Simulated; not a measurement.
# VCl2O monolayer: Hubbard U from linear response

Wanted: U for V in VCl2O monolayer without fitting to experiment, with its cost and its spread between recipes.

Main program and level: unnamed code; functionals named at each step; plane waves, U on orthogonalised atomic orbitals unless named otherwise, collinear spin, no spin–orbit coupling.

In doubt: warnings of the run leave room for a lower electronic state (in some of the runs), so energies may not be the lowest and differences between runs may mislead.

## Step 1: The starting structure

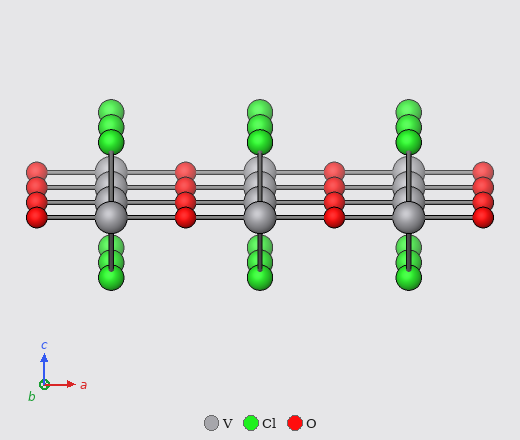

Start, viewed nearly edge on; vanadium grey, chlorine green, oxygen red. 3×3×1 cells are drawn. Some periodic images of atoms are drawn too.

The cell holds 4 atoms: 1 V, 2 Cl and 1 O. Its edges and angles: a = 3.642 Å, b = 3.518 Å, c = 18.329 Å, α = 90.0°, β = 90.0°, γ = 90.0°. It derives from VCl2O. one layer cut from the bulk crystal, unrelaxed, 15 A of vacuum. Vacuum lies along c.

The cell comes from a database of computed structures, and need not be the one that the compound takes in experiment.

## Step 2: The reference order

The response depends on the magnetic state, so a state is chosen first, with a typed U.

3 starts were run under PBEsol with U = 3.14 eV on V d, ortho-atomic projectors; the lowest per atom is taken, and its run is shown. Energies are taken at zero occupation width.

input.yaml

```yaml
crystal:
  lattice:
    - [3.64216, 0.0, 0.0]
    - [0.0, 3.517888, 0.0]
    - [0.0, 0.0, 18.329395]
  atoms:
    - { symbol: V, position: [0.5, 0.0, 0.5], spin: 2.0 }
    - { symbol: Cl, position: [0.5, 0.5, 0.409179] }
    - { symbol: Cl, position: [0.5, 0.5, 0.590821] }
    - { symbol: O, position: [0.0, 0.0, 0.5] }
magnetization:
  spin_polarized: true
kpoints:
  mp_grid: { grid: [7, 7, 1] }
hamiltonian:
  xc: pbesol
  hubbard:
    sites: [{ species: V, l: d, u_eff: 3.14 }]
    projectors: ortho-atomic
scf:
  occupations: { method: fermi_dirac, width: 0.05 }
output:
  eigenvalues: true
```

On the command line:

```sh
> dft run input.yaml --threads 4 --pin off --max-ram 8192MiB --backend cpu --events-out ev --progress --plain --runs-dir out
```

Numbers of over 12 decimals in the logs are rounded to 6 here.

The log of the run:

```text
Engine: dft, aarch64-unknown-linux-gnu
Pseudopotentials: kind: paw
Pseudopotential: V, paw, valence charge 13, recommended cutoff 420 eV (normal), V.paw
Pseudopotential: Cl, paw, valence charge 7, recommended cutoff 420 eV (normal), Cl.paw
Pseudopotential: O, paw, valence charge 6, recommended cutoff 420 eV (normal), O.paw
Functional definition: PBEsol
  exchange = pbesol_x
  correlation = pbesol_c
Crystal: 4 atoms, lattice volume = 234.849 Å³
Basis set: ecut = 420 eV, 4567 PW (Γ)
Bands: 22, of which v1, the nominal top of the filled ones, is band 17 counted from 1 (16 counted from 0)
Symmetry: 8 space group operations
Space group: Pmmm (ITA 47), of the structure as read, at distance tolerance 6.2e-5 Å
Magnetic group: BNS 47.249 (UNI 347), of the structure as read, at distance tolerance 6.2e-5 Å
k-points: 16 of 49
Non-local potential: V, projectors of the file, l = 0: 3, l = 1: 2, l = 2: 3, l = 3: 1
Non-local potential: Cl, projectors of the file, l = 0: 2, l = 1: 2, l = 2: 2
Non-local potential: O, projectors of the file, l = 0: 2, l = 1: 2, l = 2: 1
PAW form: soft (Blöchl's): semilocal exchange-correlation on the pseudo side does not see the compensation charge
PAW frozen core: V, regenerated for the run's functional, and the local potential with it (the file was generated under x = pbe(κ = 0.804, μ = 0.219515), c = pbe(β = 0.066725))
PAW frozen core: Cl, regenerated for the run's functional, and the local potential with it (the file was generated under x = pbe(κ = 0.804, μ = 0.219515), c = pbe(β = 0.066725))
[...]
Magnetization: 1.0000 μB (17.0000 up, 16.0000 down)
Absolute magnetization: 1.5205 μB (∫|ρ↑−ρ↓|, with the PAW one-centre terms)
Spin contamination: 0.0409 ħ² per cell (⟨S²⟩ above its minimum at these occupations)
Per-site moments (μB) at R_I (Å): [(0.873007, 0.7511955), (-0.036336, 0.998990), (-0.036336, 0.998990), (-0.143788, 0.7511955)]
Free energy (F): -5568.860830 eV
Harris-Foulkes:  -5568.860830 eV  (|F-HF|=1.57e-8)
Internal energy: -5568.860824 eV  (E = F + TS)
E sigma→0 (E₀):  -5568.860827 eV
Entropy (-TS):   -0.000006 eV (-0.002 meV/atom)
Fermi energy:    -3.463918 eV
--- Per-component energies (eV) ---
  E_band       = -614.583658
  E_kinetic    = 825.083167
  E_local      = -16543.271146  (includes V_loc(G=0)·N_el)
  E_nonlocal   = 58.093318
  E_hartree    = 7882.060580
  E_xc         = -411.231732
  E_vxc        = -496.944088  (∫ρ·V_xc dr)
  E_hubbard    = 2.583316  (on-site DFT+U / exact-exchange correction)
  E_vhub       = 0.003124  (the Hubbard potential's part of the band-sum identity)
  E_paw        = -2518.773752  (= ΣΔE_a)
  E_vpaw       = -221.665205  (= ΣTr[D̂ρ^β])
  E_aug_tail   = 0.002842  (compensation charges beyond the density's cutoff)
  E_ewald      = 5136.250753
  E_core_change = 0.341831  (= ΣΔE_core)
  E_smearing   = -0.000006  (= −TS)
  E_closure    = -0.000000  (closes the sum)
  Σ components = -5568.860830   (vs F -5568.860830, Δ=0.00e0)
--- Band table (eV; the first three rows and the last of 32) ---
  k-point 0 ↑: bands = [... 13 lower, -4.9100, -4.6521, -4.1406, -4.0716, -2.9540, -2.2850, -1.0232, -0.7612, ... 1 higher]
  k-point 1 ↑: bands = [... 13 lower, -4.8055, -4.4430, -4.2654, -4.0737, -2.8057, -2.3908, -0.9871, -0.9579, ... 1 higher]
  k-point 2 ↑: bands = [... 13 lower, -4.6505, -4.5231, -4.3120, -4.1179, -2.6786, -2.5460, -1.0380, -0.9679, ... 1 higher]
  k-point 15 ↓: bands = [... 13 lower, -5.6179, -5.2681, -4.4224, -0.0516, -0.0016, 0.0218, 0.0823, 1.6655, ... 1 higher]
Occupation matrices written to <dir>
[key lines of the parts left out:]
SCF converged after 16 iterations
```

The job ended after 3.2 s (4 threads of Arm Neoverse V2, shared host; peak memory 0.61 GiB).

| start | atoms | final state | energy (meV an atom) |
| --- | --- | --- | --- |
| parallel + | 4 | ferromagnetic | 0.0 |
| compensated q=(1/2,0,0) +− | 8 | antiferromagnetic | 1.7 |
| compensated q=(0,1/2,0) +− | 8 | antiferromagnetic | 0.6 |

Spin moment in the sphere by atom:

| atom | spin moment in the sphere (μB) |
| --- | --- |
| V1 | 0.873 |
| Cl2 | -0.036 |
| Cl3 | -0.036 |
| O4 | -0.144 |

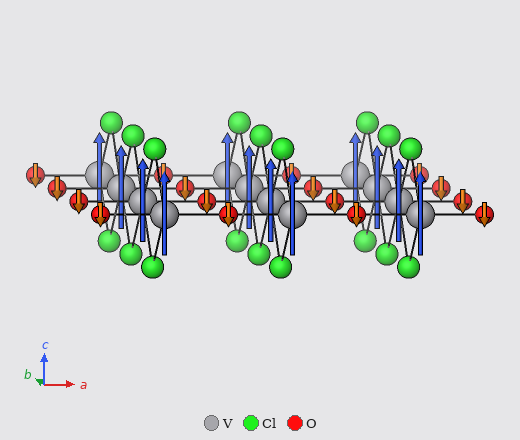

Spin moment in the sphere as arrows, the longest 0.873 μB. Up and down stand for the sign. Arrows give size and sign along the axis of quantisation, drawn up and down the page. Each arrow also spans its atom, so small moments look longer than they are. The two directions have two colours. 3×3×1 cells are drawn. Some periodic images of atoms are drawn too.

Spin density of the compensated q=(1/2,0,0) +− start:

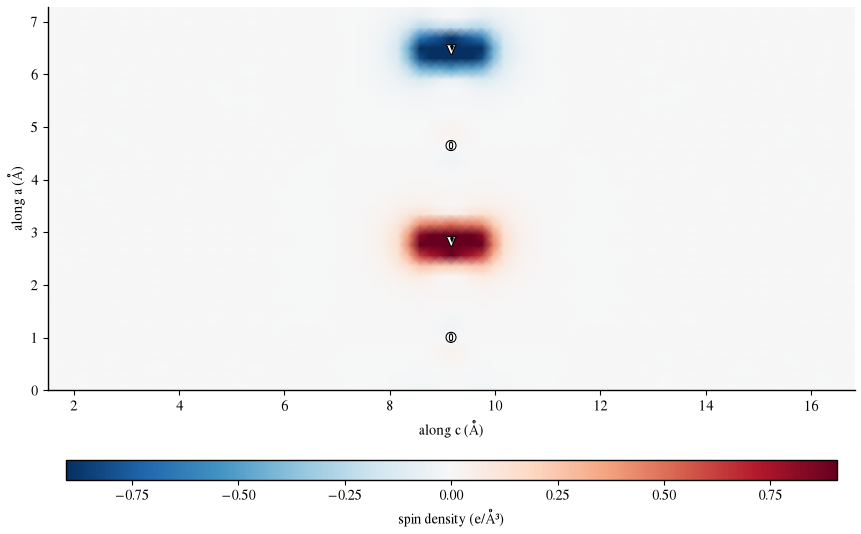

Spin density in the ca plane at fractional y = 0.000, with atoms of V and O within 0.2 Å of it. The map starts off the cell's origin, so that atoms lie inside it. The far vacuum is left out of the map.

## Step 3: PBE, q-mesh 2×2×1, from U = 3 eV

The response is now measured on a state that already has a U. Where the value that comes out equals the one put in, U is self-consistent.

input.yaml

```yaml
crystal:
  lattice:
    - [3.64216, 0.0, 0.0]
    - [0.0, 3.517888, 0.0]
    - [0.0, 0.0, 18.329395]
  atoms:
    - { symbol: V, position: [0.5, 0.0, 0.5], spin: 1.0 }
    - { symbol: Cl, position: [0.5, 0.5, 0.409179] }
    - { symbol: Cl, position: [0.5, 0.5, 0.590821] }
    - { symbol: O, position: [0.0, 0.0, 0.5] }
magnetization:
  spin_polarized: true
kpoints:
  mp_grid: { grid: [6, 6, 1] }
hamiltonian:
  xc: pbe
  hubbard:
    sites: [{ species: V, l: d, u_eff: linear-response, starting_u: 3.0 }]
    projectors: ortho-atomic
    lr: { qmesh: [2, 2, 1] }
scf:
  occupations: { method: fermi_dirac, width: 0.05 }
output:
  eigenvalues: true
```

The log of the run:

```text
[...]
davidson cushion auto → off  (block headroom 4 ≥ Hubbard manifold empty extent 4; pin scf.eigensolver.cushion to override)
LR-U cycle 1: input U_eff = [3.000] eV
Crystal: 4 atoms, lattice volume = 234.849 Å³
Basis set: ecut = 420 eV, 4567 PW (Γ)
Bands: 21, of which v1, the nominal top of the filled ones, is band 17 counted from 1 (16 counted from 0)
Symmetry: 8 space group operations
[...]
k-points: 16 of 36
[...]
Starting moments: Σ|m| = 1 μB on 1 of 4 sites
[...]
iter 1 solved again at ethr=4.85e-2 eV; its pass at ethr=1.00e-1 eV (dr2=1.60e1 eV) is discarded
[...]
SCF iter   2: F=—  HF=-5639.680673 eV  |F-HF|=—  |Δ(HF+E_count)|=    3.05e0  Δρ=1.36e-2 (↑1.36e-2 ↓1.16e-2)  dr2=8.54e-1  dr2_m=1.56e-1  M=1.000 μB ∫|m|=1.502 μB  β_m=1.00  ethr=2.78e-3  ⟨swp⟩=3.6  Hψ=2998  notcnv=0
[...]
spin=Collinear: Resta preconditioning applied to the charge; magnetization (m = ρ↑ − ρ↓) channel mixes plain (no charge-response kernel on spin).
SCF iter   3: F=—  HF=-5639.831899 eV  |F-HF|=—  |Δ(HF+E_count)|=   1.51e-1  Δρ=9.70e-3 (↑9.70e-3 ↓6.46e-3)  dr2=2.69e-1  dr2_m=2.10e-2  M=1.000 μB ∫|m|=1.650 μB  β_m=1.00  ethr=2.59e-3  ⟨swp⟩=2.7  Hψ=1373  notcnv=0
[...]
SCF iter  18: F=-5640.223511 eV  HF=-5640.223511 eV  |F-HF|=2.00e-11  |Δ(HF+E_count)|=  2.55e-11  Δρ=1.83e-8 (↑1.83e-8 ↓8.06e-9)  dr2=9.15e-13  dr2_m=2.28e-13  M=1.000 μB ∫|m|=1.480 μB  ethr=1.00e-12  ⟨swp⟩=2.0  Hψ=1201  notcnv=0
SCF 1 converged in 18 iterations: F = -5640.223511 eV  dr2 = 9.15e-13
[...]
LR-U reference ψ shed before the perturbed-orbit SCFs — 0.05 GiB of wavefunction and exchange-operator storage released
NSCF: frozen V_eff on 16 k-points
[...]
DFPT response loops at q = (0, 0, 0) (fractional): preconditioner auto → none (partly filled bands, converged f_vac=0.661); β = 0.30; Broyden in place of MSR1
[...]
LR-U cycle 1: largest |computed − input| of the U and V asked for = 2.2191 eV
LR-U result after 1 cycle(s), on the 2×2×1 q mesh at shift [0, 0, 0]:
  orbit [0]: n₀ = 3.2744, χ₀ = -0.5641 eV⁻¹, χ = -0.1430 eV⁻¹, U = 5.219 eV (written back: yes)
  q = [0.0000, 0.0000, 0.0000], weight 0.2500: sites [0] shifted on 16 pairs of k-points with 21 bands, 6 passes, the loops' stops and last bands leave some 6.6e-5 eV⁻¹ in χ
[...]
SCF 2 converged in 16 iterations: F = -5638.435095 eV  dr2 = 4.68e-9
Symmetry: 4 space group operations
[...]
Starting moments: Σ|m| = 1 μB on 1 of 4 sites; this step starts from the density that it was given
[...]
an SCF along what the orbitals of the run's state read of its open shells (or to have them read: on a GPU, or by another smearing), with 4 of the crystal's symmetry operations given up, reached no lower state that the run goes on to. This is no proof of a minimum
SCF converged after 16 iterations
Magnetization: 1.0000 μB (17.0000 up, 16.0000 down)
Absolute magnetization: 1.6563 μB (∫|ρ↑−ρ↓|, with the PAW one-centre terms)
[...]
Per-site moments (μB) at R_I (Å): [(0.930523, 0.7511955), (-0.048195, 0.998990), (-0.048195, 0.998990), (-0.180908, 0.7511955)]
Free energy (F): -5638.435095 eV
[...]
Internal energy: -5638.435091 eV  (E = F + TS)
E sigma→0 (E₀):  -5638.435093 eV
Entropy (-TS):   -0.000005 eV (-0.001 meV/atom)
Fermi energy:    -3.398949 eV
[...]
--- Band table (eV; the first three rows and the last of 32) ---
  k-point 0 ↑: bands = [... 13 lower, -4.8210, -4.5843, -4.0680, -4.0411, -2.8825, -2.2206, -1.2361, -0.7172]
  k-point 1 ↑: bands = [... 13 lower, -4.6864, -4.3297, -4.2757, -4.1883, -2.7077, -2.3538, -1.1557, -0.9766]
  k-point 2 ↑: bands = [... 13 lower, -4.7073, -4.3763, -4.3469, -4.2438, -2.6938, -2.4338, -1.2089, -0.9131]
  k-point 15 ↓: bands = [... 13 lower, -5.6213, -5.3622, -4.3678, 0.0929, 0.3855, 0.4738, 0.6527, 1.7550]
Occupation matrices written to <dir>
```

Run time: 32 s. Hardware: 4 threads; peak memory 0.76 GiB; 2.1 min of CPU time.

Site by site:

| site | electrons | χ₀ (1/eV) | χ (1/eV) | U (eV) |
| --- | --- | --- | --- | --- |
| V1 | 3.274 | -0.5641 | -0.1430 | 5.22 |

For V1 the on-site elements alone give 1/χ₀ − 1/χ = 5.22 eV, the inverses of the full matrices 5.22 eV, and the program reports 5.22 eV. The state, moments and gap printed next belong to the closing SCF at this U.

This step gave:

- magnetization: 1 μB
- final state: ferromagnetic
- largest moment: 0.931 μB

U on V is 5.22 eV.

## Step 4: PBE, q-mesh 2×2×1, strain in the plane to area × 0.92

A change of volume alters both the overlap and the screening, so U need not stay put.

The cell differs from that of the last finished run.

input.yaml, the sections that differ from step 3:

```yaml
crystal:
  lattice:
    - [3.4934371482, 0.0, 0.0]
    - [0.0, 3.3742396332, 0.0]
    - [0.0, 0.0, 18.329395]
  atoms:
    - { symbol: V, position: [0.5, 0.0, 0.5], spin: 1.0 }
    - { symbol: Cl, position: [0.5, 0.5, 0.409179] }
    - { symbol: Cl, position: [0.5, 0.5, 0.590821] }
    - { symbol: O, position: [0.0, 0.0, 0.5] }
hamiltonian:
  xc: pbe
  hubbard:
    sites: [{ species: V, l: d, u_eff: linear-response }]
    projectors: ortho-atomic
    lr: { qmesh: [2, 2, 1] }
# magnetization, kpoints, scf, output: as in step 3
```

The log of the run:

```text
[...]
LR-U cycle 1: input U_eff = [0.000] eV
Crystal: 4 atoms, lattice volume = 216.061 Å³
Basis set: ecut = 420 eV, 4205 PW (Γ)
Bands: 21, of which v1, the nominal top of the filled ones, is band 17 counted from 1 (16 counted from 0)
Symmetry: 8 space group operations
[...]
k-points: 16 of 36
[...]
Starting moments: Σ|m| = 1 μB on 1 of 4 sites
[...]
SCF iter  20: F=-5642.651162 eV  HF=-5642.651162 eV  |F-HF|=1.55e-11  |Δ(HF+E_count)|=  1.27e-11  Δρ=2.52e-8 (↑2.52e-8 ↓2.40e-8)  dr2=2.74e-13  dr2_m=1.13e-12  M=1.000 μB ∫|m|=1.259 μB  ethr=1.00e-12  ⟨swp⟩=2.0  Hψ=1208  notcnv=0
SCF 1 converged in 20 iterations: F = -5642.651162 eV  dr2 = 2.74e-13
[...]
LR-U cycle 1: largest |computed − input| of the U and V asked for = 5.8153 eV
LR-U result after 1 cycle(s), on the 2×2×1 q mesh at shift [0, 0, 0]:
[...]
SCF 2 converged in 15 iterations: F = -5637.755070 eV  dr2 = 1.54e-8
Symmetry: 4 space group operations
[...]
SCF converged after 15 iterations
Magnetization: 1.0000 μB (17.0000 up, 16.0000 down)
Absolute magnetization: 1.4667 μB (∫|ρ↑−ρ↓|, with the PAW one-centre terms)
[...]
Per-site moments (μB) at R_I (Å): [(0.829673, 0.720521), (-0.033669, 0.977684), (-0.033669, 0.977684), (-0.124817, 0.720521)]
Free energy (F): -5637.755070 eV
[...]
Internal energy: -5637.755070 eV  (E = F + TS)
E sigma→0 (E₀):  -5637.755070 eV
Entropy (-TS):   -0.000000 eV (-0.000 meV/atom)
Fermi energy:    -2.880208 eV
[...]
--- Band table (eV; the first three rows and the last of 32) ---
  k-point 0 ↑: bands = [... 13 lower, -4.4496, -4.3867, -3.7429, -3.5833, -2.1277, -1.4801, -0.3440, -0.0111]
  k-point 1 ↑: bands = [... 13 lower, -4.2968, -4.0605, -3.9203, -3.8011, -1.9821, -1.6258, -0.3037, -0.2240]
  k-point 2 ↑: bands = [... 13 lower, -4.2395, -4.1413, -4.0374, -3.9126, -2.0007, -1.7279, -0.3292, -0.1460]
  k-point 15 ↓: bands = [... 13 lower, -5.4509, -5.2151, -4.1594, 0.8919, 1.2418, 1.3726, 1.4914, 2.5656]
Occupation matrices written to <dir>
```

Run time: 31 s. Hardware: 4 threads; peak memory 0.78 GiB; 2 min of CPU time.

Site by site:

| site | electrons | χ₀ (1/eV) | χ (1/eV) | U (eV) |
| --- | --- | --- | --- | --- |
| V1 | 3.444 | -1.272 | -0.1501 | 5.82 |

For V1 the on-site elements alone give 1/χ₀ − 1/χ = 5.87 eV, the inverses of the full matrices 5.65 eV, and the program reports 5.82 eV, after an interpolation towards a dense mesh that it makes on unshifted meshes and on single cells of several shells. The state, moments and gap printed next belong to the closing SCF at this U.

This step gave:

| Item | Value |
| --- | --- |
| magnetization | 1 μB |
| final state | ferromagnetic |
| largest moment | 0.83 μB |

U on V is 5.82 eV. No earlier run differs from this one in a single respect, so no shift is read off.

## Step 5: PBE, q-mesh 2×2×1, strain in the plane to area × 1.04

A change of volume alters both the overlap and the screening, so U need not stay put.

The cell differs from that of the last finished run.

input.yaml: that of step 4 with these lines changed.

```diff
@@ -2,4 +2,4 @@
   lattice:
-    - [3.4934371482, 0.0, 0.0]
-    - [0.0, 3.3742396332, 0.0]
+    - [3.7142889823, 0.0, 0.0]
+    - [0.0, 3.5875559117, 0.0]
     - [0.0, 0.0, 18.329395]
```

The log of the run:

```text
[...]
LR-U cycle 1: input U_eff = [0.000] eV
Crystal: 4 atoms, lattice volume = 244.243 Å³
Basis set: ecut = 420 eV, 4759 PW (Γ)
Bands: 21, of which v1, the nominal top of the filled ones, is band 17 counted from 1 (16 counted from 0)
Symmetry: 8 space group operations
[...]
k-points: 16 of 36
[...]
Starting moments: Σ|m| = 1 μB on 1 of 4 sites
[...]
k-point 0 ↑: bands = [... 13 lower, -4.9725, -4.6462, -4.2251, -4.1609, -3.3299, -2.5698, -1.6869, -1.0368]
  k-point 1 ↑: bands = [... 13 lower, -4.8456, -4.4859, -4.4176, -4.2856, -3.1231, -2.6964, -1.6194, -1.2832]
  k-point 2 ↑: bands = [... 13 lower, -4.9253, -4.5238, -4.4612, -4.3071, -3.0200, -2.8299, -1.6564, -1.2634]
  k-point 15 ↓: bands = [... 13 lower, -5.6551, -5.4344, -4.4800, -0.1223, 0.2302, 0.2879, 0.5332, 1.4695]
Occupation matrices written to <dir>
[key lines of the parts left out:]
SCF converged after 18 iterations
Magnetization: 1.0000 μB (17.0000 up, 16.0000 down)
Free energy (F): -5637.975289 eV
Fermi energy:    -3.654982 eV
```

It took 42 s on 4 threads; peak memory 0.83 GiB.

The response of each shell:

| site | electrons | χ₀ (1/eV) | χ (1/eV) | U (eV) |
| --- | --- | --- | --- | --- |
| V1 | 3.363 | -1.172 | -0.1511 | 5.73 |

For V1 the on-site elements alone give 1/χ₀ − 1/χ = 5.76 eV, the inverses of the full matrices 5.66 eV, and the program reports 5.73 eV, after an interpolation towards a dense mesh that it makes on unshifted meshes and on single cells of several shells. The state, moments and gap printed next belong to the closing SCF at this U.

This step gave:

- magnetization: 1 μB
- final state: ferromagnetic
- largest moment: 1.034 μB

U on V is 5.73 eV here against 5.82 eV (-1 %) in the run that differs in the volume alone (PBE, q-mesh 2×2×1, strain in the plane to area × 0.92), at 1.3 times its CPU time.

## Step 6: PBE, q-mesh 2×2×1, from U = 6 eV

The response is now measured on a state that already has a U. Where the value that comes out equals the one put in, U is self-consistent.

input.yaml, the sections that differ from step 5:

```yaml
crystal:
  lattice:
    - [3.64216, 0.0, 0.0]
    - [0.0, 3.517888, 0.0]
    - [0.0, 0.0, 18.329395]
  atoms:
    - { symbol: V, position: [0.5, 0.0, 0.5], spin: 1.0 }
    - { symbol: Cl, position: [0.5, 0.5, 0.409179] }
    - { symbol: Cl, position: [0.5, 0.5, 0.590821] }
    - { symbol: O, position: [0.0, 0.0, 0.5] }
hamiltonian:
  xc: pbe
  hubbard:
    sites: [{ species: V, l: d, u_eff: linear-response, starting_u: 6.0 }]
    projectors: ortho-atomic
    lr: { qmesh: [2, 2, 1] }
# magnetization, kpoints, scf, output: as in step 5
```

The log of the run:

```text
[...]
LR-U cycle 1: input U_eff = [6.000] eV
Crystal: 4 atoms, lattice volume = 234.849 Å³
Basis set: ecut = 420 eV, 4567 PW (Γ)
Bands: 21, of which v1, the nominal top of the filled ones, is band 17 counted from 1 (16 counted from 0)
Symmetry: 8 space group operations
[...]
k-points: 16 of 36
[...]
Starting moments: Σ|m| = 1 μB on 1 of 4 sites
[...]
k-point 0 ↑: bands = [... 13 lower, -4.8204, -4.5837, -4.0673, -4.0408, -2.8826, -2.2203, -1.2385, -0.7176]
  k-point 1 ↑: bands = [... 13 lower, -4.6858, -4.3290, -4.2754, -4.1885, -2.7079, -2.3535, -1.1581, -0.9770]
  k-point 2 ↑: bands = [... 13 lower, -4.7069, -4.3766, -4.3465, -4.2431, -2.6933, -2.4339, -1.2112, -0.9137]
  k-point 15 ↓: bands = [... 13 lower, -5.6205, -5.3622, -4.3675, 0.0952, 0.3895, 0.4779, 0.6591, 1.7562]
Occupation matrices written to <dir>
[key lines of the parts left out:]
SCF converged after 16 iterations
Magnetization: 1.0000 μB (17.0000 up, 16.0000 down)
Free energy (F): -5638.416101 eV
Fermi energy:    -3.398429 eV
```

It took 33 s on 4 threads; peak memory 0.75 GiB; 2.1 min of CPU time.

Bare and screened response, and U:

| site | electrons | χ₀ (1/eV) | χ (1/eV) | U (eV) |
| --- | --- | --- | --- | --- |
| V1 | 3.169 | -0.5322 | -0.1404 | 5.24 |

For V1 the on-site elements alone give 1/χ₀ − 1/χ = 5.24 eV, the inverses of the full matrices 5.24 eV, and the program reports 5.24 eV. The state, moments and gap printed next belong to the closing SCF at this U.

Numbers from this step:

| Item | Value |
| --- | --- |
| magnetization | 1 μB |
| final state | ferromagnetic |
| largest moment | 0.931 μB |

U on V is 5.24 eV here against 5.22 eV (+0.5 %) in the run that differs in the starting U alone (PBE, q-mesh 2×2×1, from U = 3 eV), at 1.0 times its CPU time.

[end of part 1 of 3]

[Logs and program files are shortened in this print: banners, set-up blocks, solver, clock and traceback lines can be left out without a mark of their own.]

[Logs are printed without paths, hosts, clocks, repeated set-up lines and the standing remarks that a program may print on its own settings, such as how far it seeks lower states.]

[Hosts, paths, dates, database ids (printed as entryN), source tags and the programs' standing remarks are cut or masked in the printed files.]

[Where a cell is said to come from a database of computed structures, the database is the Materials Project.]
